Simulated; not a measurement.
# Atoms in SrIn₂

SrIn₂ (space group P6₃/mmc, No. 194); a = 5.036 Å and c = 8.135 Å. Cell and atoms were relaxed with r²SCAN.

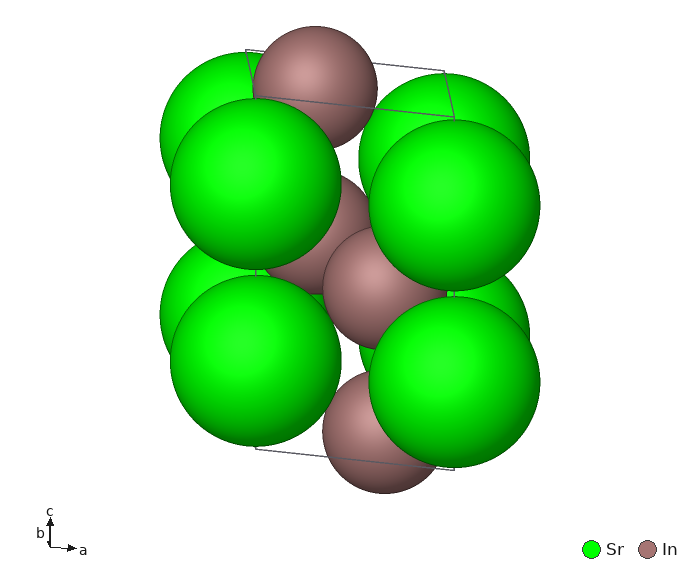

Balls are drawn so that nearest neighbours touch.

Around each Sr lie twelve In and two Sr, six at 3.34 Å and eight at 3.78–4.07 Å. Around each In lie six Sr and four In, seven at 3.01–3.34 Å and three at 3.78 Å.

The conventional cell holds 2 formula units in 178.7 Å³, which makes a density of 5.90 g/cm³. The structure is taken as given: this run doesn't tell whether it is the form that the compound takes at room conditions.

Measured cost: 4.4 min on 1 thread of Arm Neoverse N1, shared host (cell relaxation, r2SCAN, SrIn2, 6 atoms, k-mesh 9×9×5, cutoff 500 eV).
